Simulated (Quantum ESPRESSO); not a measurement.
# Si: crystal structure

Si, hexagonal, space group P6₃/mmc (No. 194); a = 3.823 Å and c = 6.320 Å. This is the relaxed structure, by PBEsol in Quantum ESPRESSO.

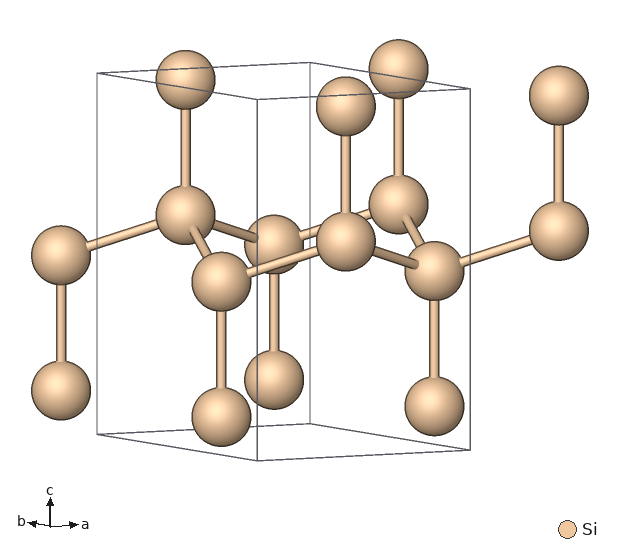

Thin lines mark the conventional cell.

Each Si has four Si neighbours, 2.35–2.36 Å away, at the corners of a tetrahedron. The bonds link all atoms into one three-dimensional net.

The conventional cell holds 4 formula units in 80.0 Å³, which makes a density of 2.33 g/cm³. Si normally takes another structure (Fd3̄m).

The underlying crystal structure is not the ambient form of Si, or its cell was measured under non-ambient conditions.

Cost of the run (Quantum ESPRESSO's pw.x, cell relaxation, PBEsol, Si, 4 atoms, k-mesh 9×9×4, cutoff 489.8 eV): 16 s of wall time on 4 MPI ranks of Arm Neoverse V1, shared host.

[This study's Quantum ESPRESSO runs used version 7.5.]
